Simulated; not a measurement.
# CrClO: parallel and opposed starts, part 2 of 2

Does CrClO prefer parallel or opposed moments?

Plane-wave spin-polarised DFT; first run at PBEsol with U = 2.1 eV on Cr d; each input names its own settings.

So far, largest site moment (μB): step 2 (start 1: ferro ++) 2.46; step 3 (start 2: antiferro +−) 2.42.

## (4) Start 3: antiferro q=(1/2,1/2,0) +−+−

Level of this step: PBEsol with U = 2.1 eV on Cr d; plane-wave spin-polarised DFT, collinear, default PAW files, self-consistent single point.

Wavevectors q are in fractions of the reciprocal vectors of the first cell as typed.

The shells start from the occupation matrices of the lowest run so far, in the hope that the orders share one orbital state.

The cell is doubled to 12 atoms to hold this order.

File input.yaml:

```yaml
crystal:
  lattice:
    - [6.38015124, 0.0, 0.0]
    - [3.19007562, 3.86656054, 0.0]
    - [0.0, 0.0, 7.95246044]
  atoms:
    - { symbol: Cr, position: [0.0, 0.0, 0.10604032], spin: 3.0 }
    - { symbol: Cr, position: [0.5, 0.0, 0.10604032], spin: -3.0 }
    - { symbol: Cr, position: [0.0, 0.5, 0.89395968], spin: 3.0 }
    - { symbol: Cr, position: [0.5, 0.5, 0.89395968], spin: -3.0 }
    - { symbol: Cl, position: [0.75, 0.5, 0.68142194] }
    - { symbol: Cl, position: [0.25, 0.5, 0.68142194] }
    - { symbol: Cl, position: [0.25, 0.0, 0.31857806] }
    - { symbol: Cl, position: [0.75, 0.0, 0.31857806] }
    - { symbol: O, position: [0.25, 0.0, 0.9478179] }
    - { symbol: O, position: [0.75, 0.0, 0.9478179] }
    - { symbol: O, position: [0.75, 0.5, 0.0521821] }
    - { symbol: O, position: [0.25, 0.5, 0.0521821] }
magnetization:
  spin_polarized: true
kpoints:
  mp_grid: { grid: [6, 8, 4] }
hamiltonian:
  xc: pbesol
  hubbard:
    occupation_matrices:
      a0_more:
        matrix:
          - [0.8574, 0.0, 0.0, -0.2529, 0.0]
          - [0.0, 0.3838, 0.0, 0.0, 0.0]
          - [0.0, 0.0, 0.9764, 0.0, 0.0]
          - [-0.2529, 0.0, 0.0, 0.4876, 0.0]
          - [0.0, 0.0, 0.0, 0.0, 0.9854]
      a0_less:
        matrix:
          - [0.1131, 0.0, 0.0, 0.0545, 0.0]
          - [0.0, 0.2453, 0.0, 0.0, 0.0]
          - [0.0, 0.0, 0.0934, 0.0, 0.0]
          - [0.0545, 0.0, 0.0, 0.2026, 0.0]
          - [0.0, 0.0, 0.0, 0.0, 0.0891]
      a1_more:
        matrix:
          - [0.8574, 0.0, 0.0, -0.2529, 0.0]
          - [0.0, 0.3838, 0.0, 0.0, 0.0]
          - [0.0, 0.0, 0.9764, 0.0, 0.0]
          - [-0.2529, 0.0, 0.0, 0.4876, 0.0]
          - [0.0, 0.0, 0.0, 0.0, 0.9854]
      a1_less:
        matrix:
          - [0.1131, 0.0, 0.0, 0.0545, 0.0]
          - [0.0, 0.2453, 0.0, 0.0, 0.0]
          - [0.0, 0.0, 0.0934, 0.0, 0.0]
          - [0.0545, 0.0, 0.0, 0.2026, 0.0]
          - [0.0, 0.0, 0.0, 0.0, 0.0891]
    sites:
      - { site: 0, l: d, u_eff: 2.1, starting_ns: [{ spin: up, occupation_matrix: a0_more }, { spin: down, occupation_matrix: a0_less }] }
      - { site: 1, l: d, u_eff: 2.1, starting_ns: [{ spin: up, occupation_matrix: a0_less }, { spin: down, occupation_matrix: a0_more }] }
      - { site: 2, l: d, u_eff: 2.1, starting_ns: [{ spin: up, occupation_matrix: a1_more }, { spin: down, occupation_matrix: a1_less }] }
      - { site: 3, l: d, u_eff: 2.1, starting_ns: [{ spin: up, occupation_matrix: a1_less }, { spin: down, occupation_matrix: a1_more }] }
    projectors: ortho-atomic
scf:
  occupations: { method: fermi_dirac, width: 0.1 }
  lower_state_search: "off"
checkpoint:
  write: ground.run
  compress: false
  write_wavefunctions: false
  write_every: 100000
```

Started as:

```sh
$ dft run input.yaml --threads 4 --pin off --max-ram 8192MiB --backend cpu --events-out ev --progress --plain --runs-dir out
```

Numbers of over 12 decimals in the logs are rounded to 6 here.

What it wrote:

```text
[...]
Crystal: 12 atoms, lattice volume = 196.181 Å³
Basis set: ecut = 420 eV, 3845 PW (Γ)
Bands: 72, of which v1, the nominal top of the filled ones, is band 54 counted from 1 (53 counted from 0)
Symmetry: 4 space group operations
[...]
k-points: 78 of 192
[...]
Starting moments: Σ|m| = 12 μB on 4 of 12 sites
[...]
Free energy (F): -19886.868431 eV
[...]
Internal energy: -19886.868396 eV  (E = F + TS)
E sigma→0 (E₀):  -19886.868413 eV
Entropy (-TS):   -0.000035 eV (-0.003 meV/atom)
Fermi energy:    6.799466 eV
[...]
--- Specified on-site occupations, and those of the state reported ---
  electrons in the specified blocks: 17.7364 specified, 17.7404 found
[...]
Occupation matrices written to <dir>
[key lines of the parts left out:]
SCF converged after 16 iterations
Magnetization: 0.0000 μB (54.0000 up, 54.0000 down)
```

It took 45 s on 4 threads of Intel Xeon Platinum 8488C (Sapphire Rapids), shared host; peak memory 2 GiB; 3 min of CPU time.

Site moment by atom:

```
atom  site moment (μB)
 Cr1              2.40
 Cr2             -2.40
 Cr3              2.40
 Cr4             -2.40
 Cl5              0.00
 Cl6              0.00
 Cl7              0.00
 Cl8              0.00
  O9              0.00
 O10              0.00
 O11              0.00
 O12              0.00
```

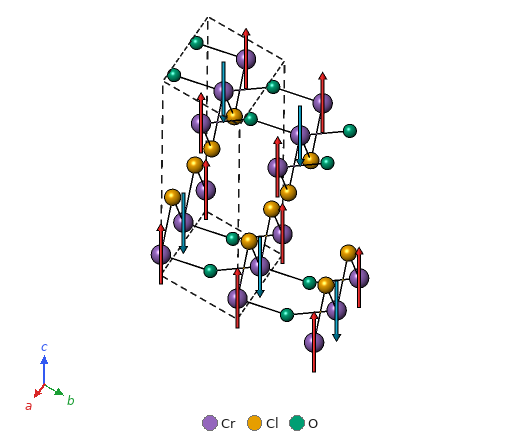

Site moment as arrows, the longest 2.40 μB. Up and down stand for the sign. Arrows give size and sign along the axis of quantisation, drawn up and down the page. The two directions have two colours. 1×2×1 cells are drawn. Some periodic images of atoms are drawn too.

The run ends antiferromagnetic, with moments up to 2.40 μB, 13.2 meV an atom above the first run in free energy.

## (5) Start 4: antiferro q=(0,1/2,0) +−+−

A self-consistent run from these starting moments shows which magnetic state they lead to.

The shells start from the occupation matrices of the lowest run so far, in the hope that the orders share one orbital state.

The cell is doubled to 12 atoms to hold this order.

This run holds the same structure in another cell (a 6.380 → 3.190 Å, b 5.013 → 7.733 Å, γ 50.5 → 90.0°).

input.yaml, the sections that differ from step 4:

```yaml
crystal:
  lattice:
    - [3.19007562, 0.0, 0.0]
    - [0.0, 7.73312108, 0.0]
    - [0.0, 0.0, 7.95246044]
  atoms:
    - { symbol: Cr, position: [0.0, 0.0, 0.10604032], spin: 3.0 }
    - { symbol: Cr, position: [0.0, 0.5, 0.10604032], spin: -3.0 }
    - { symbol: Cr, position: [0.5, 0.25, 0.89395968], spin: 3.0 }
    - { symbol: Cr, position: [0.5, 0.75, 0.89395968], spin: -3.0 }
    - { symbol: Cl, position: [0.0, 0.25, 0.68142194] }
    - { symbol: Cl, position: [0.0, 0.75, 0.68142194] }
    - { symbol: Cl, position: [0.5, 0.0, 0.31857806] }
    - { symbol: Cl, position: [0.5, 0.5, 0.31857806] }
    - { symbol: O, position: [0.5, 0.0, 0.9478179] }
    - { symbol: O, position: [0.5, 0.5, 0.9478179] }
    - { symbol: O, position: [0.0, 0.25, 0.0521821] }
    - { symbol: O, position: [0.0, 0.75, 0.0521821] }
kpoints:
  mp_grid: { grid: [10, 4, 4] }
# magnetization, hamiltonian, scf, checkpoint: as in step 4
```

What it wrote:

```text
[...]
Crystal: 12 atoms, lattice volume = 196.181 Å³
Basis set: ecut = 420 eV, 3849 PW (Γ)
Bands: 72, of which v1, the nominal top of the filled ones, is band 54 counted from 1 (53 counted from 0)
Symmetry: 4 space group operations
[...]
k-points: 60 of 160
[...]
Starting moments: Σ|m| = 12 μB on 4 of 12 sites
[...]
Free energy (F): -19886.880833 eV
[...]
Internal energy: -19886.880747 eV  (E = F + TS)
E sigma→0 (E₀):  -19886.880790 eV
Entropy (-TS):   -0.000086 eV (-0.007 meV/atom)
Fermi energy:    6.829544 eV
[...]
--- Specified on-site occupations, and those of the state reported ---
  electrons in the specified blocks: 17.7364 specified, 17.7320 found
[...]
Occupation matrices written to <dir>
[key lines of the parts left out:]
SCF converged after 13 iterations
Magnetization: 0.0000 μB (54.0000 up, 54.0000 down)
```

It took 13 s on 4 threads; peak memory 1.6 GiB; 51 s of CPU time.

The run ends antiferromagnetic, with moments up to 2.41 μB, 12.2 meV an atom above the first run in free energy.

## (6) Run 5 (antiferro q=(1/2,0,0) +−+−)

The shells start from the occupation matrices of the lowest run so far, in the hope that the orders share one orbital state.

This order needs a doubled cell of 12 atoms.

This run holds the same structure in another cell (a 3.190 → 6.380 Å, b 7.733 → 3.867 Å).

input.yaml, the sections that differ from step 5:

```yaml
crystal:
  lattice:
    - [6.38015124, 0.0, 0.0]
    - [0.0, 3.86656054, 0.0]
    - [0.0, 0.0, 7.95246044]
  atoms:
    - { symbol: Cr, position: [0.0, 0.0, 0.10604032], spin: 3.0 }
    - { symbol: Cr, position: [0.5, 0.0, 0.10604032], spin: -3.0 }
    - { symbol: Cr, position: [0.25, 0.5, 0.89395968], spin: 3.0 }
    - { symbol: Cr, position: [0.75, 0.5, 0.89395968], spin: -3.0 }
    - { symbol: Cl, position: [0.0, 0.5, 0.68142194] }
    - { symbol: Cl, position: [0.5, 0.5, 0.68142194] }
    - { symbol: Cl, position: [0.25, 0.0, 0.31857806] }
    - { symbol: Cl, position: [0.75, 0.0, 0.31857806] }
    - { symbol: O, position: [0.25, 0.0, 0.9478179] }
    - { symbol: O, position: [0.75, 0.0, 0.9478179] }
    - { symbol: O, position: [0.0, 0.5, 0.0521821] }
    - { symbol: O, position: [0.5, 0.5, 0.0521821] }
kpoints:
  mp_grid: { grid: [5, 8, 4] }
# magnetization, hamiltonian, scf, checkpoint: as in step 5
```

What it wrote:

```text
[...]
Crystal: 12 atoms, lattice volume = 196.181 Å³
Basis set: ecut = 420 eV, 3859 PW (Γ)
Bands: 72, of which v1, the nominal top of the filled ones, is band 54 counted from 1 (53 counted from 0)
Symmetry: 4 space group operations
[...]
k-points: 55 of 160
[...]
Starting moments: Σ|m| = 12 μB on 4 of 12 sites
[...]
Free energy (F): -19886.978494 eV
[...]
Internal energy: -19886.978432 eV  (E = F + TS)
E sigma→0 (E₀):  -19886.978463 eV
Entropy (-TS):   -0.000061 eV (-0.005 meV/atom)
Fermi energy:    6.762744 eV
[...]
--- Specified on-site occupations, and those of the state reported ---
  electrons in the specified blocks: 17.7364 specified, 17.7456 found
[...]
Occupation matrices written to <dir>
[key lines of the parts left out:]
SCF converged after 16 iterations
Magnetization: -0.0000 μB (54.0000 up, 54.0000 down)
```

It took 33 s on 4 threads; peak memory 1.6 GiB.

The run ends antiferromagnetic, with moments up to 2.43 μB, 4.05 meV an atom above the first run in free energy.

## (7) Energies of the orders

Lowest of the starts tried; no proof of the ground state. Ranking, by row:

| typed order | final state | order kept | energy over the lowest (meV an atom) | energy (meV a magnetic atom) | largest moment (μB) | net moment (μB a cell) | atoms |
| --- | --- | --- | --- | --- | --- | --- | --- |
| ferro ++ | ferromagnetic | yes | 0 | 0 | 2.456 | 6 | 6 |
| antiferro q=(1/2,0,0) +-+- | antiferromagnetic | yes | 4.046 | 12.14 | 2.425 | 0 | 12 |
| antiferro +- | antiferromagnetic | yes | 5.685 | 17.05 | 2.422 | 0 | 6 |
| antiferro q=(0,1/2,0) +-+- | antiferromagnetic | yes | 12.19 | 36.55 | 2.411 | 0 | 12 |
| antiferro q=(1/2,1/2,0) +-+- | antiferromagnetic | yes | 13.22 | 39.65 | 2.396 | 0 | 12 |

## (8) Against a Heisenberg model

Couplings from a run on the lowest state (constrained moments), the nearest shells, then any above a tenth of the largest J:

```
 pair  distance (Å)  mean J (meV)  range within the shell (meV)
Cr–Cr          3.02          2.47                             0
Cr–Cr          3.19          1.20                             0
Cr–Cr          3.87          7.30                             0
Cr–Cr          5.01        0.0152                             0
Cr–Cr          5.43       0.00439                             0
Cr–Cr          6.25        0.0149                             0
Cr–Cr          6.38        -0.346                             0
Cr–Cr          6.75        0.0101                             0
```

With E = −Σ J e·e over ordered pairs, summed pair by pair out to 11.63 Å, the orders cost (meV a magnetic atom):

```
                 typed order  self-consistent  from the couplings
                    ferro ++              0.0                 0.0
  antiferro q=(1/2,0,0) +-+-             12.1                15.0
                antiferro +-             17.1                20.1
  antiferro q=(0,1/2,0) +-+-             36.6                39.3
antiferro q=(1/2,1/2,0) +-+-             39.7                44.1
```

## (9) Outcome

```yaml
lowest_state_found: ferromagnetic (typed ferro ++)
largest_site_moment_in_that_state: 2.46 μB
net_moment_a_cell_in_that_state: 6 μB
next_state: antiferromagnetic, 12.1 meV a magnetic atom higher
```

In words: Of the runs that finished, the ferromagnetic state from the start «ferro ++» lies lowest, with moments up to 2.46 μB, 12 meV a magnetic atom below the next, an antiferromagnetic state. The moments on Cr change by no more than 3 % between the orders, so they keep their size. The couplings rank the orders as the self-consistent runs do; the largest miss is 4.47 meV, on an order at 39.7 meV.

**Limits.** The k meshes of the cells are not all equivalent, which blurs small differences. Only 5 distinct collinear end states were compared; further patterns, canted and longer-period orders are not in the ranking. The cell is a computed entry of a database, at its computed volume; whether it is the phase that this substance takes at low temperature was not checked, so the results belong to this structure alone.

[Logs and program files are shortened in this print: banners, set-up blocks, solver, clock and traceback lines can be left out without a mark of their own.]

[Logs are printed without paths, hosts, clocks, repeated set-up lines and the standing remarks that a program may print on its own settings, such as how far it seeks lower states.]

[Hosts, paths, dates, database ids (printed as entryN), source tags and the programs' standing remarks are cut or masked in the printed files.]

[Where a cell is said to come from a database of computed structures, the database is the Materials Project.]
